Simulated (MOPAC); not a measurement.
# PM6-D3H4 run of BI3 (SMILES IB(I)I)

We compute a geometry optimisation of BI3. 

Program for the calculation: MOPAC 23.2.5.

**Measured values to compare with.**

NIST-JANAF tables quotes, for the gas at 298.15 K: heat of formation 17 kcal/mol.

The results are compared with them further down.

**1. The structure to begin with**

BI3: 4 atoms, total charge 0, spin state singlet. As SMILES, `IB(I)I`. All atoms were displaced at random from a relaxed shape. The run starts from this shape.

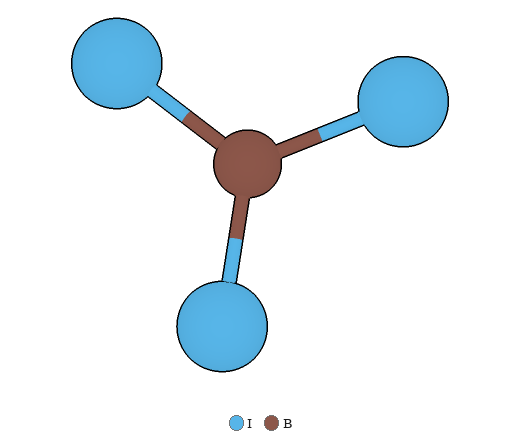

The structure, seen from a chosen angle (iodine blue, boron brown).

**2. A structure relaxation at PM6-D3H4**

Contents of job.mop:

```
PM6-D3H4 DISP GNORM=0.01 CYCLES=300 BONDS MULLIK AUX(PRECISION=6) T=10M THREADS=1
BI3, PM6-D3H4

I     -1.315838 1    -0.296019 1     1.631640 1
B      0.012177 1    -0.011585 1     0.000238 1
I      1.888707 1    -1.005572 1    -0.039667 1
I     -0.534532 1     1.249632 1    -1.600616 1
```

Command:

```
$ mopac job.mop
```

job.out:

```text
MOPAC v23.2.5
PM6-D3H4 CALCULATION RESULTS
[...]
 *  GNORM      - EXIT WHEN GRADIENT NORM DROPS BELOW 0.010
[...]
           Empirical Formula: I3 B  =     4 atoms
      MOLECULAR POINT GROUP   :   Cs
[...]
 CYCLE:     1 TIME:   0.008 TIME LEFT: 10.00M  GRAD.:     6.268 HEAT:  18.37377
[...]
 CYCLE:    21 TIME:   0.008 TIME LEFT: 10.00M  GRAD.:     0.024 HEAT:  18.33237
[...]
     SCF FIELD WAS ACHIEVED
[...]
                              SUM =         18.33237 KCAL/MOL = FINAL HEAT OF FORMATION
          TOTAL ENERGY            =       -802.33135 EV
          ELECTRONIC ENERGY       =      -1638.59006 EV
          CORE-CORE REPULSION     =        836.25871 EV
          COSMO AREA              =        154.24 SQUARE ANGSTROMS
          COSMO VOLUME            =        153.71 CUBIC ANGSTROMS
          GRADIENT NORM           =          0.02391          =       0.01195 PER ATOM
          IONIZATION POTENTIAL    =          9.763521 EV
          HOMO LUMO ENERGIES (EV) =         -9.764 -3.618
          NO. OF FILLED LEVELS    =         12
          MOLECULAR WEIGHT        =        391.5235         POINT GROUP:  D3h
[...]
                             CARTESIAN COORDINATES
   1    I       -1.305083156    -0.297463822     1.625537314
   2    B        0.012609919    -0.016598585    -0.002567710
   3    I        1.880343792    -1.004843692    -0.032411318
   4    I       -0.537049988     1.251811778    -1.600950121
           Empirical Formula: I3 B  =     4 atoms
      MOLECULAR POINT GROUP   :   D3h
[...]
              NET ATOMIC CHARGES AND DIPOLE CONTRIBUTIONS
  ATOM NO.   TYPE          CHARGE      No. of ELECS.   s-Pop       p-Pop       d-Pop
    1          I          -0.078658        7.0787     1.95590     5.11964     0.00311
    2          B           0.235994        2.7640     1.03560     1.72840
    3          I          -0.078699        7.0787     1.95590     5.11969     0.00311
    4          I          -0.078638        7.0786     1.95589     5.11963     0.00311
 DIPOLE           X         Y         Z       TOTAL
 POINT-CHG.    -0.001     0.001    -0.000     0.001
 HYBRID         0.000    -0.000    -0.000     0.000
 SUM           -0.000     0.000    -0.000     0.001
[...]
 * JOB ENDED NORMALLY *
[...]
```

It took 0.1 s on 1 thread of Arm Neoverse V1, shared host.

The path in brief:

```
step  energy from the first frame kept (eV)  largest force (eV/Å)
   0                                 0.0000                0.1580
   1                                -0.0005                0.1906
   2                                -0.0015                0.0272
   3                                -0.0016                0.0260
   4                                -0.0017                0.0291
   5                                -0.0018                0.0188
   6                                -0.0018                0.0066
   7                                -0.0018                0.0035
   8                                -0.0018                0.0022
   9                                -0.0018                0.0018
  10                                -0.0018                0.0009
  11                                -0.0018                0.0006
  12                                -0.0018                0.0007
  13                                -0.0018                0.0007
  14                                -0.0018                0.0006
  15                                -0.0018                0.0006
  16                                -0.0018                0.0006
  17                                -0.0018                0.0006
  18                                -0.0018                0.0006
  19                                -0.0018                0.0006
  20                                -0.0018                0.0007
```

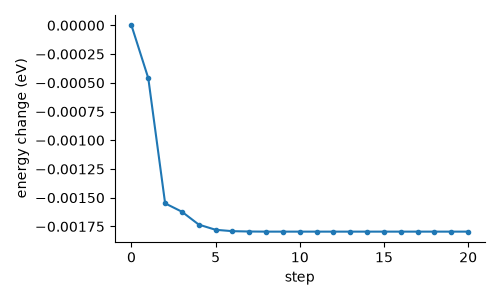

Energy along the run.

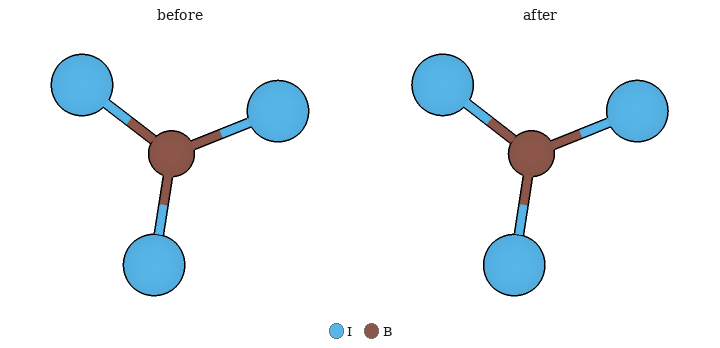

Before and after, at one scale.

After the run. Bond lengths: I1–B2 2.113 Å, B2–I3 2.113 Å, B2–I4 2.113 Å. Angles: I1–B2–I3 120.0°, I1–B2–I4 120.0°, I3–B2–I4 120.0°.

**3. Outcome**

At PM6-D3H4:

```
               quantity          value
total energy at the end   -29.48513 Eh
          dipole moment         0.00 D
            HOMO energy       -9.76 eV
            LUMO energy       -3.62 eV
          HOMO–LUMO gap        6.15 eV
      dispersion energy   -0.06 kJ/mol
      heat of formation  18.3 kcal/mol
```

**Reading.** At the final geometry: Bond lengths: I1–B2 2.113 Å, B2–I3 2.113 Å, B2–I4 2.113 Å. Angles: I1–B2–I3 120.0°, I1–B2–I4 120.0°, I3–B2–I4 120.0°. The optimisation took 20 steps and changed the energy by -0.002 eV. The measured heat of formation at 298 K is 17.0 kcal/mol (NIST-JANAF tables); the method is off by +1.3 kcal/mol.
